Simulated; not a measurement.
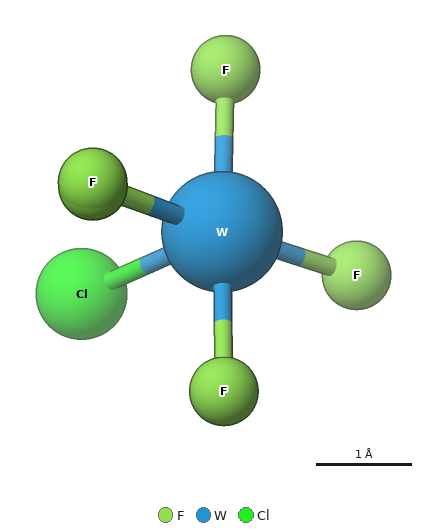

Fig. 1: The structure as given in the input (ball-and-stick view, seen at a tilt). Sticks mark near contacts. Bond lengths as drawn: Cl–W 2.26 Å, F–F 0.05 Å and F–W 1.84 to 1.87 Å.

Run report: WClF$_{5}$, single-point calculation

System: WClF$_{5}$.
Method: RKS PBE0/def2-mTZVPP.

Some settings of this run were made unusual or wrong on purpose. The geometry comes from this level: PBE0-D4/def2-TZVP.

### Input file
```yaml
crystal:
  periodic: [false, false, false]
  atoms:
    - {symbol: F, position_ang: [-1.045332, 0.750620, -1.304944]}
    - {symbol: W, position_ang: [0.033462, 0.013648, -0.015026]}
    - {symbol: F, position_ang: [0.744822, -1.128916, -1.263756]}
    - {symbol: F, position_ang: [-0.617050, 1.263360, 1.213112]}
    - {symbol: F, position_ang: [-0.617050, 1.213360, 1.213112]}
    - {symbol: F, position_ang: [1.173020, -0.665673, 1.254118]}
    - {symbol: Cl, position_ang: [-1.560654, -1.492791, 0.532868]}
basis:
  gaussian: {orbitals: def2-mTZVPP}
hamiltonian: {xc: {name: PBE0}}
output: {forces: true}
```

Run on 4 threads of AMD EPYC, 15 GiB of memory available, shared host.

Launch command:
```bash
dft run in.yaml --threads 4 --pin off --events-out ev --progress --plain --max-ram 11315MiB
```

### The program's output
```
Functional definition: PBE0
  name "PBE0"
  cite "Adamo & Barone, J. Chem. Phys. 110, 6158 (1999) doi:10.1063/1.478522"
  cite "Perdew, Burke & Ernzerhof, Phys. Rev. Lett. 77, 3865 (1996) doi:10.1103/PhysRevLett.77.3865"
  parent pbe
  parameter a = 0.25
  parameter kappa = 0.804
  parameter beta = 0.06672455060314922
  exchange = (1 - a)*pbe_x(kappa = kappa, mu = beta*pi^2/3) + a*exact_x
  correlation = pbe_c(beta = beta)
1474 factors; their error is unknown
mean field evaluation 1: about -10933.6062 eV, gradient 1.6e2 eV
mean field evaluation 2: about -9462.6939 eV, gradient 7.6e2 eV
mean field evaluation 4: about -10976.5158 eV, gradient 1.0e2 eV
mean field evaluation 8: about -10992.7023 eV, gradient 8.9e-1 eV
mean field evaluation 16: about -10991.0254 eV, gradient 1.3e-1 eV
a density is far from that of the atoms, so the factors are made again for it
1792 factors; integrals over basis functions are off by at most 2.0e-4 eV
mean field -10991.03070430 eV, -403.9129283948 hartree, gradient 1.3e-5 eV, S^2 0.000000; 0 other end points of the search recorded, 1 dependent functions left out
the calculation of the forces begins
reference -10991.03073860 eV, -403.9129296554 hartree; 38, 38 occupied and 144, 144 virtual orbitals, 1792 factors
Total energy: -10991.03073860 eV, -403.9129296554 hartree
Atom 0 at    -1.045332     0.750620    -1.304944 Å, force    -0.297769     1.409100     1.201039 eV/Å
Atom 1 at     0.033462     0.013648    -0.015026 Å, force     6.697373    -8.879053   -10.901439 eV/Å
Atom 2 at     0.744822    -1.128916    -1.263756 Å, force     1.227565    -1.938868    -2.181516 eV/Å
Atom 3 at    -0.617050     1.263360     1.213112 Å, force    51.697687 431506.315329   -63.436973 eV/Å
Atom 4 at    -0.617050     1.213360     1.213112 Å, force   -60.123412 -431497.553605    74.168148 eV/Å
Atom 5 at     1.173020    -0.665673     1.254118 Å, force     1.415971     0.165760     0.594339 eV/Å
Atom 6 at    -1.560654    -1.492791     0.532868 Å, force    -0.617415     0.481337     0.556403 eV/Å
Dipole moment:     0.088625     1.040847     0.471770 e Å
```

### Outcome

- outcome: converged
- total energy: −10991.0307 eV
- SCF solution under orbital rotations: stable
- largest force (length of the vector): 431506.323 eV/Å
- dipole moment: 5.51 D
- wall time: 4.6 s (CPU time 17 s)
- peak memory: 0.62 GiB

### What went wrong

A setting was made wrong on purpose: two atoms are placed far too close. The program still converged, but the numbers can't be taken as results for the intended system.
